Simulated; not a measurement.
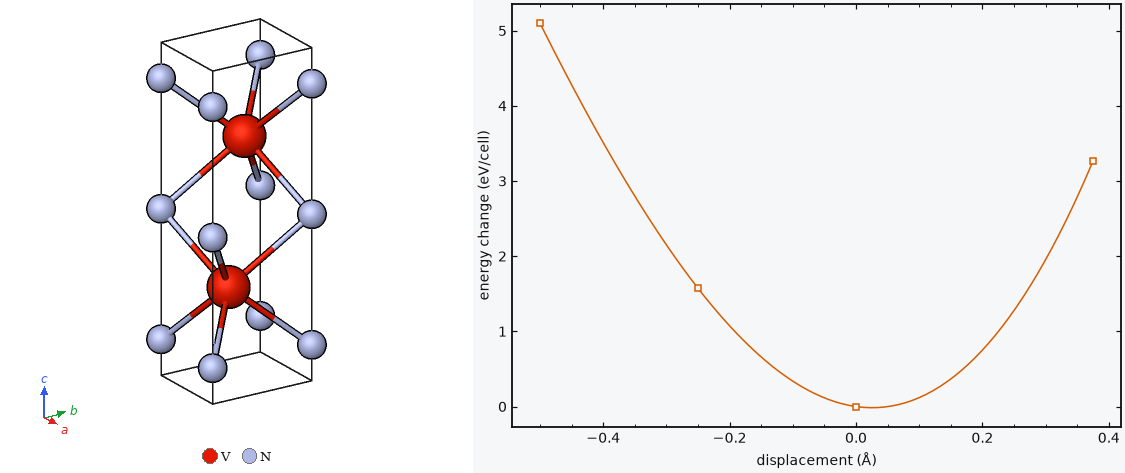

The picture above shows the energy change against displacement for V₂N₃, space group P-3m1 (No. 164). The cell is drawn beside the plot.

The given structure:
```yaml
crystal:
  lattice:
    - [2.80614, 0.00000, 0.00000]
    - [-1.40307, 2.43019, 0.00000]
    - [0.00000, 0.00000, 6.21796]
  atoms:
    - { symbol: V, position: [0.66667, 0.33333, 0.29910] }
    - { symbol: V, position: [0.33333, 0.66667, 0.70090] }
    - { symbol: N, position: [0.00000, 0.00000, 0.50000] }
    - { symbol: N, position: [0.00000, 0.00000, 0.10788] }
    - { symbol: N, position: [0.00000, 0.00000, 0.89212] }
```

Method: all atoms of one element of a crystal moved along a line, all else fixed, by plane-wave density functional theory with PAW datasets, free energies less that of the undisturbed cell, pressure positive in compression; scalar-relativistic. Level: r2SCAN, collinear spin.

- wave cutoff: 500 eV
- k mesh: 18×18×8
- occupations: Gaussian
- smearing width: 0.15 eV
- k shift: (0, 0, 0) (mesh steps)
- start: relaxed
- moved element: N
- direction: (0, 0, 1) (Cartesian unit vector)

From this curve and the settings, what does the calculation give for the force along the direction (sum over moved atoms), pressure and total moment at the same points?

The force along the direction (sum over moved atoms) falls from 13.8 eV/Å at displacement −0.500 Å to −15.0 eV/Å at 0.375 Å, and changes sign near 0.00 Å. The pressure goes from 49.5 GPa at displacement −0.500 Å to 31.6 GPa at 0.375 Å, not monotonically, with a low of −0.1 GPa at 0.000 Å. The total moment goes from 0.962 μB/cell at displacement −0.500 Å to 1.194 μB/cell at 0.375 Å, not monotonically, with a low of 0.928 μB/cell at 0.000 Å.

| displacement (Å) | force along the direction (sum over moved atoms) (eV/Å) | pressure (GPa) | total moment (μB/cell) |
| --- | --- | --- | --- |
| −0.500 | 13.8 | 49.5 | 0.962 |
| −0.250 | 11.6 | 15.2 | 1.138 |
| 0.000 | 0.0 | −0.1 | 0.928 |
| 0.375 | −15.0 | 31.6 | 1.194 |

Keep in mind: state may not be the lowest.

Cost: 4 of the runs behind this (r2SCAN single point; inputs of 5 atoms) took 89 s to 3 min of wall time each, on one thread of Intel Xeon Platinum 8488C (Sapphire Rapids). Launch command: `dft run input.yaml --threads 1 --pin off --max-ram 2560MiB --backend cpu --events-out ev --progress --plain --runs-dir out`. The hosts were shared with other jobs. The program was a development build.
